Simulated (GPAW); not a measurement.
**SrMg2Sb2 (P-3m1): G0W0 on several meshes in GPAW**

How does the mesh move the gap of SrMg2Sb2 (P-3m1)?

Program: GPAW 26.7.0. Level of theory: LDA and many-body steps on it, plane waves. Results are calculated unless marked as measured.

### Step 1. The starting structure

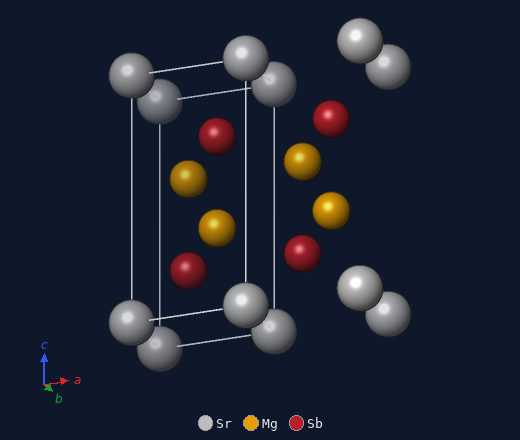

The cell as given, from a free direction (strontium light grey, magnesium orange, antimony red). 2×1×1 cells are drawn. Some periodic images of atoms are drawn too.

Structure file:

```
Sr Mg Sb
1.0
     4.70000    0.00000    0.00000
    -2.35000    4.07032    0.00000
     0.00000    0.00000    7.83000
Sr Mg Sb
1 2 2
Direct
  0.00000 0.00000 0.00000
  0.33333 0.66667 0.62860
  0.66667 0.33333 0.37140
  0.33333 0.66667 0.25710
  0.66667 0.33333 0.74290
```

The cell and positions come from the Crystallography Open Database and are kept as given unless a step says otherwise. Spin-orbit coupling is left out unless a step names it.

### Step 2. Empty states on the mesh, 3×3×2 mesh, 253 bands

This step: GPAW 26.7.0; DFT, LDA, plane waves, PAW.

The sums over transitions need many empty states on a uniform mesh; this step solves for them.

Contents of run.py:

```python
import json
import numpy as np
from gpaw.mpi import world
from gpaw import GPAW

calc = GPAW('gs.gpw').fixed_density(kpts={'size': (3, 3, 2), 'gamma': True},
    parallel={'domain': 1, 'band': 1},
    txt='nscf.txt')
calc.diagonalize_full_hamiltonian(nbands=253)
calc.write('full.gpw', mode='all')
res = {}
kpts = calc.get_ibz_k_points()
res['kpts'] = kpts
res['eigenvalues'] = [calc.get_eigenvalues(kpt=k) for k in range(len(kpts))]
res['n_electrons'] = calc.get_number_of_electrons()

if world.rank == 0:
    with open('result.json', 'w') as f:
        json.dump(res, f, default=lambda x: x.tolist())
```

The run is started by

```bash
$ mpirun -n 4 gpaw python run.py
```

Numbers of over 12 decimals in the logs are rounded to 6 here.

The log of the run:

```text
Diagonalizing LCAO Hamiltonian
Converting LCAO to pw mode
convergence criteria:
- Maximum integral of absolute [eigenst]ate change: 4e-08 eV^2 / valence electron
maximum number of iterations: 100

SCF iterations
|iter     |     time |      energy | eigst |  dens |
|iter:   1|  |             | +1.30 |       |
|iter:   2|  |             | +0.64 |       |
|iter:   3|  |             | +0.18 |       |
[...]
|iter:  48|  |             | -5.37 |       |
|iter:  49|  |             | -5.41 |       |
[... further lines of this kind ...]
|iter:  72|  |             | -7.61c|       |
SCF steps: 72
  __  _  _
 | _ |_)|_||  |
 |__||  | ||/\| - 26.7.0

Input parameters:
  mode=PW(ecut=450.000000),
  convergence={'density': 1e-06, 'bands': -3},
  gpts=array([24, 24, 40]),
  kpts=MonkhorstPack(size=(3, 3, 2), gamma=True),
  maxiter=100,
  nbands=38,
  occupations=Occupations(name='fermi-dirac', width=0.001, fixmagmom=False),
  parallel={'domain': 1, 'band': 1},
  xc=XC(name='LDA')
Matrix size: 3237x3237
# Writing to full.gpw (mode='all')
  [... matrices ...]

timing:  # [seconds]
  Total: 59.148  # ━━━━━━━━━━━━━━━━━━━━━━━━━━━━━━━━━━━━━━━━━━━━━━━━━━━━━━━━━━
```

Wall time 83 s (4 MPI ranks of Arm Neoverse V1, shared host); peak memory 3.5 GiB; 5.5 min of CPU time.

Numbers from this step:

- gap: 1.225 eV
- k of the valence top: 0, 0, 0
- k of the conduction bottom: 0.3333, 0, 0
- least direct gap: 1.535 eV
- k points computed: 6
- lowest point of the top converged band, above the valence top: 65.5748 eV

On this mesh the gap is 1.225 eV.

### Step 3. 3×3×2

Now the one-shot GW correction: screening in the RPA, then the self-energy of the levels asked for.

This step: G0W0 on LDA, plane waves, PAW.

Contents of run.py:

```python
import json
import numpy as np
from gpaw.mpi import world
from gpaw.response.g0w0 import G0W0

gw = G0W0('full.gpw',
    filename='gw',
    kpts=[0, 2],
    bands=(28, 32),
    ecut=48,
    nbands=113,
    integrate_gamma='WS',
    ppa=True)
gw.calculate()
res = {mode: {k: v for k, v in r.items() if k != 'sigma_eskwn'}
       for mode, r in gw.all_results.items()}

if world.rank == 0:
    with open('result.json', 'w') as f:
        json.dump(res, f, default=lambda x: x.tolist())
```

The run is started by

```bash
$ mpirun -n 4 gpaw python run.py
```

The log of the run:

```text
Using integrator: PointIntegrator
FrequencyGridDescriptor(from 0.000+0.000j to 0.000+27.211j eV, 2 points)
Nonperiodic BCs:  [False False False]
Using integrator: PointIntegrator
FrequencyGridDescriptor(from 0.000+0.000j to 0.000+27.211j eV, 2 points)
Nonperiodic BCs:  [False False False]
  ___  _ _ _
 |   || | | |
 | | || | | |
 |__ ||_____|
 |___|

BZ k-points: Symmetries present (total): 12

  [... matrices ...]
18 k-points: 3 x 3 x 2 Monkhorst-Pack grid + [0.000000,0.000000,1/4]
6 k-points in the irreducible part of the Brillouin zone
       k-points in crystal coordinates                weights
   0:     0.00000000    0.00000000    0.00000000          1/18
   1:     0.00000000    0.00000000    0.50000000          1/18
   2:     0.33333333    0.00000000    0.00000000          6/18
   3:     0.33333333    0.00000000    0.50000000          6/18
   4:     0.33333333    0.33333333    0.00000000          2/18
   5:     0.33333333    0.33333333    0.50000000          2/18

Distributing spins, k-points and bands (1 x 2 x 4) over 4 processes
Number of blocks: 1

Quasi particle states:
k-points (IBZ indices): [0, 2]
Band range: (28, 32)
  [... matrices ...]
Computational parameters:
Plane wave cut-off: 48 eV
Number of bands: 113
Coulomb cutoff: None
Broadening: 0.1 eV

fxc modes: GW
Kernel: RPA
Using Godby-Needs plasmon-pole approximation:
  Fitting energy: i*E0, E0 = 1.000 Hartree
Summing all q:

Calculating screened Coulomb potential
No Coulomb truncation
FrequencyGridDescriptor(from 0.000+0.000j to 0.000+27.211j eV, 2 points)
Removing empty qpoint cache files...

Calculating chi0 body with:
    Ground state adapter containing:
    Number of spins: 1
    Number of kpoints: 18
    Number of irreducible kpoints: 6
    Number of completely occupied states: 30
    Number of partially occupied states: 30
    Occupied states memory: 10.546875 M / cpu

    Linear response parametrization:
    q_c: [0.0, 0.0, 0.0]
    Number of frequency points: 2
    Planewave cutoff: 48.0
    Number of bands: 113
    Number of planewaves: 111
    Broadening (eta): 1e-06
    comm.size: 4
    kncomm.size: 4
    blockcomm.size: 1

    Memory estimate of potentially large arrays:
        chi0_wGG: 0.376007 M / cpu
Integrating chi0 body.

Symmetries of q_c:
    Direct symmetries (Uq -> q): 12
    Indirect symmetries (TUq -> q): 0
In total 12 allowed symmetries.

  [... matrices ...]
6 groups of equivalent kpoints. 66.666667% reduction.

Integral kind: response function
Integrating chi0 head and wings.

Symmetries of q_c:
    Direct symmetries (Uq -> q): 12
    Indirect symmetries (TUq -> q): 0
In total 12 allowed symmetries.

  [... matrices ...]
6 groups of equivalent kpoints. 66.666667% reduction.

Integral kind: response function wings

Calculating chi0 body with:
    Ground state adapter containing:
    Number of spins: 1
    Number of kpoints: 18
    Number of irreducible kpoints: 6
    Number of completely occupied states: 30
    Number of partially occupied states: 30
    Occupied states memory: 10.546875 M / cpu

[... the further q-points ...]

Results:
f:      Occupation numbers
eps:     KS-eigenvalues [eV]
vxc:     KS vxc [eV]
exx:     Exact exchange [eV]
sigma:   Self-energies [eV]
dsigma:  Self-energy derivatives
Z:       Renormalization factors
qp:      QP-energies [eV]

k-point 0 (0): (0.000, 0.000, 0.000)                GW
band       f     eps     vxc     exx   sigma  dsigma       Z      qp
                                                                   GW
  28   1.000   4.234 -12.843 -14.151   1.421  -0.272   0.786   4.323
  29   1.000   4.234 -12.843 -14.151   1.421  -0.272   0.786   4.323
  30   0.000   5.769 -10.773  -6.592  -3.324  -0.265   0.790   6.446
  31   0.000   5.822 -11.877  -7.437  -3.296  -0.256   0.796   6.733

k-point 1 (2): (0.333, 0.000, 0.000)                GW
band       f     eps     vxc     exx   sigma  dsigma       Z      qp
                                                                   GW
  28   1.000   3.240 -11.894 -13.218   1.361  -0.282   0.780   3.269
  29   1.000   3.420 -12.240 -13.706   1.498  -0.282   0.780   3.445
  30   0.000   5.459  -9.460  -5.395  -3.392  -0.260   0.794   5.993
  31   0.000   6.846 -10.739  -6.257  -3.546  -0.263   0.792   7.587
```

Elapsed: 25 s, on 4 MPI ranks; peak memory 1.5 GiB.

This step gave:

```yaml
g0w0_gap_on_the_points_computed: 1.670 eV
least_direct_g0w0_gap_on_the_computed_points: 2.123 eV
z_at_the_valence_top: 0.7860
z_at_the_conduction_bottom: 0.7940
starting_gap_on_the_mesh: 1.225 eV
k_of_the_valence_top: 0, 0, 0
k_of_the_conduction_bottom: 0.3333, 0, 0
```

The gap on the mesh goes from 1.22 eV to 1.67 eV, a correction of +0.45 eV.

### Step 4. Empty states on the mesh, 3×3×1 mesh, 123 bands

This step: DFT, LDA, plane waves, PAW.

Contents of run.py:

```python
import json
import numpy as np
from gpaw.mpi import world
from gpaw import GPAW

calc = GPAW('gs.gpw').fixed_density(kpts={'size': (3, 3, 1), 'gamma': True},
    nbands=143,
    convergence={'bands': 123},
    txt='nscf.txt')
calc.write('full.gpw', mode='all')
res = {}
kpts = calc.get_ibz_k_points()
res['kpts'] = kpts
res['eigenvalues'] = [calc.get_eigenvalues(kpt=k) for k in range(len(kpts))]
res['n_electrons'] = calc.get_number_of_electrons()

if world.rank == 0:
    with open('result.json', 'w') as f:
        json.dump(res, f, default=lambda x: x.tolist())
```

The run is started by

```bash
$ mpirun -n 4 gpaw python run.py
```

The log of the run:

```text
Diagonalizing LCAO Hamiltonian
Converting LCAO to pw mode
convergence criteria:
- Maximum integral of absolute [eigenst]ate change: 4e-08 eV^2 / valence electron
maximum number of iterations: 100

SCF iterations
|iter     |     time |      energy | eigst |  dens |
|iter:   1|  |             | +3.75 |       |
|iter:   2|  |             | +2.49 |       |
|iter:   3|  |             | +1.51 |       |
[...]
|iter:  13|  |             | -6.71 |       |
|iter:  14|  |             | -7.17 |       |
|iter:  15|  |             | -7.61c|       |
SCF steps: 15
  __  _  _
 | _ |_)|_||  |
 |__||  | ||/\| - 26.7.0

Input parameters:
  mode=PW(ecut=450.000000),
  convergence={'bands': 123},
  gpts=array([24, 24, 40]),
  kpts=MonkhorstPack(size=(3, 3, 1), gamma=True),
  maxiter=100,
  nbands=143,
  occupations=Occupations(name='fermi-dirac', width=0.001, fixmagmom=False),
  parallel={},
  xc=XC(name='LDA')
# Writing to full.gpw (mode='all')
  [... matrices ...]

timing:  # [seconds]
  Total: 0.046  # ━━━━━━━━━━━━━━━━━━━━━━━━━━━━━━━━━━━━━━━━━━━━━━━━━━━━━━━━━━━
```

The job ended after 16 s (4 MPI ranks; peak memory 0.73 GiB).

This step gave:

```
gap                                                           : 1.225 eV
k of the valence top                                          : 0, 0, 0
k of the conduction bottom                                    : 0.3333, 0, 0
least direct gap                                              : 1.535 eV
k points computed                                             : 3
lowest point of the top converged band, above the valence top : 34.78 eV
```

On this mesh the gap is 1.225 eV.

### Step 5. 3×3×1

This step: G0W0 on LDA, plane waves, PAW.

Contents of run.py:

```python
import json
import numpy as np
from gpaw.mpi import world
from gpaw.response.g0w0 import G0W0

gw = G0W0('full.gpw',
    filename='gw',
    kpts=[0, 1],
    bands=(28, 32),
    ecut=48,
    nbands=113,
    integrate_gamma='WS',
    ppa=True)
gw.calculate()
res = {mode: {k: v for k, v in r.items() if k != 'sigma_eskwn'}
       for mode, r in gw.all_results.items()}

if world.rank == 0:
    with open('result.json', 'w') as f:
        json.dump(res, f, default=lambda x: x.tolist())
```

The run is started by

```bash
$ mpirun -n 4 gpaw python run.py
```

The log of the run:

```text
Using integrator: PointIntegrator
FrequencyGridDescriptor(from 0.000+0.000j to 0.000+27.211j eV, 2 points)
Nonperiodic BCs:  [False False False]
Using integrator: PointIntegrator
FrequencyGridDescriptor(from 0.000+0.000j to 0.000+27.211j eV, 2 points)
Nonperiodic BCs:  [False False False]
  ___  _ _ _
 |   || | | |
 | | || | | |
 |__ ||_____|
 |___|

BZ k-points: Symmetries present (total): 12

  [... matrices ...]
9 k-points: 3 x 3 x 1 Monkhorst-Pack grid
3 k-points in the irreducible part of the Brillouin zone
       k-points in crystal coordinates                weights
   0:     0.00000000    0.00000000    0.00000000          1/9
   1:     0.33333333    0.00000000    0.00000000          6/9
   2:     0.33333333    0.33333333    0.00000000          2/9

Distributing spins, k-points and bands (1 x 2 x 4) over 4 processes
Number of blocks: 1

Quasi particle states:
k-points (IBZ indices): [0, 1]
Band range: (28, 32)
  [... matrices ...]
Computational parameters:
Plane wave cut-off: 48 eV
Number of bands: 113
Coulomb cutoff: None
Broadening: 0.1 eV

fxc modes: GW
Kernel: RPA
Using Godby-Needs plasmon-pole approximation:
  Fitting energy: i*E0, E0 = 1.000 Hartree
Summing all q:

Calculating screened Coulomb potential
No Coulomb truncation
FrequencyGridDescriptor(from 0.000+0.000j to 0.000+27.211j eV, 2 points)
Removing empty qpoint cache files...

Calculating chi0 body with:
    Ground state adapter containing:
    Number of spins: 1
    Number of kpoints: 9
    Number of irreducible kpoints: 3
    Number of completely occupied states: 30
    Number of partially occupied states: 30
    Occupied states memory: 10.546875 M / cpu

    Linear response parametrization:
    q_c: [0.0, 0.0, 0.0]
    Number of frequency points: 2
    Planewave cutoff: 48.0
    Number of bands: 113
    Number of planewaves: 111
    Broadening (eta): 1e-06
    comm.size: 4
    kncomm.size: 4
    blockcomm.size: 1

    Memory estimate of potentially large arrays:
        chi0_wGG: 0.376007 M / cpu
Integrating chi0 body.

Symmetries of q_c:
    Direct symmetries (Uq -> q): 12
    Indirect symmetries (TUq -> q): 0
In total 12 allowed symmetries.

  [... matrices ...]
3 groups of equivalent kpoints. 66.666667% reduction.

Integral kind: response function
Integrating chi0 head and wings.

Symmetries of q_c:
    Direct symmetries (Uq -> q): 12
    Indirect symmetries (TUq -> q): 0
In total 12 allowed symmetries.

  [... matrices ...]
3 groups of equivalent kpoints. 66.666667% reduction.

Integral kind: response function wings

Calculating chi0 body with:
    Ground state adapter containing:
    Number of spins: 1
    Number of kpoints: 9
    Number of irreducible kpoints: 3
    Number of completely occupied states: 30
    Number of partially occupied states: 30
    Occupied states memory: 10.546875 M / cpu

[... the further q-points ...]

Results:
f:      Occupation numbers
eps:     KS-eigenvalues [eV]
vxc:     KS vxc [eV]
exx:     Exact exchange [eV]
sigma:   Self-energies [eV]
dsigma:  Self-energy derivatives
Z:       Renormalization factors
qp:      QP-energies [eV]

k-point 0 (0): (0.000, 0.000, 0.000)                GW
band       f     eps     vxc     exx   sigma  dsigma       Z      qp
                                                                   GW
  28   1.000   4.234 -12.843 -14.197   1.509  -0.277   0.783   4.356
  29   1.000   4.234 -12.843 -14.197   1.509  -0.277   0.783   4.356
  30   0.000   5.769 -10.773  -6.668  -3.300  -0.270   0.788   6.403
[...]
k-point 1 (1): (0.333, 0.000, 0.000)                GW
band       f     eps     vxc     exx   sigma  dsigma       Z      qp
                                                                   GW
[...]
30   0.000   5.459  -9.460  -5.381  -3.431  -0.264   0.791   5.971
  31   0.000   6.846 -10.739  -6.182  -3.645  -0.270   0.788   7.564
```

The job ended after 12 s (4 MPI ranks; peak memory 1.5 GiB; 47 s of CPU time).

This step gave:

- G0W0 gap on the points computed: 1.615 eV
- least direct G0W0 gap on the computed points: 2.047 eV
- Z at the valence top: 0.7829
- Z at the conduction bottom: 0.7911
- starting gap on the mesh: 1.225 eV
- k of the valence top: 0, 0, 0
- k of the conduction bottom: 0.3333, 0, 0

Against G0W0 in GPAW (3×3×2 mesh, 113 bands, screening to 48 eV, Godby-Needs plasmon pole), the gap moves by −0.055 eV.

### Step 6. The runs together

Times are wall times on 4 MPI ranks of Arm Neoverse V1, shared host, good to a factor of about two.

```csv
run,mesh,bands,screening cutoff (eV),DFT gap (eV),gap on the mesh (eV),direct (eV),time
3×3×2,3×3×2,113,48,1.225,1.670,2.123,25 s
3×3×1,3×3×1,113,48,1.225,1.615,2.047,12 s
```

### Step 7. Results

* 3×3×2: 1.670 eV
* 3×3×1: 1.615 eV
* known limits: not at the basis limit; no spin-orbit coupling; coarse k mesh

**Reading.** 3×3×1: −0.055 eV against 3×3×2. Bands and cutoff are finite, so the gap is not at the basis limit. The miss can reach some tenths of an eV and take either sign; the mesh is an error of its own. These stock PAW sets were not made for GW. In the G0W0 runs levels were corrected at 2 k points alone, so a gap called «on the mesh» is the least over those, and an edge elsewhere would be missed. A denser mesh or path gives a starting gap of 0.94 eV: the GW mesh misses a band edge, so its gaps are not the fundamental one. The 3×3×2 mesh is coarse for this cell, which bears on the long-range parts of exchange and screening. Mesh or cutoff lie under what a gap needs, so these runs test behaviour and cost; their gaps are not to be quoted. The many-body steps are scalar-relativistic: spin-orbit coupling is not in them.

[Paths, hosts, dates, memory and timing lines, banners, echoed tables and standing remarks are left out of the program output.]

[Logs are printed without paths, hosts, clocks, repeated set-up lines and the standing remarks that a program may print on its own settings, such as how far it seeks lower states.]

[Runs of the session that timed out or met a known fault of the program may be left out.]

[Hosts, paths, dates, database ids (printed as entryN), source tags and the programs' standing remarks are cut or masked in the printed files.]
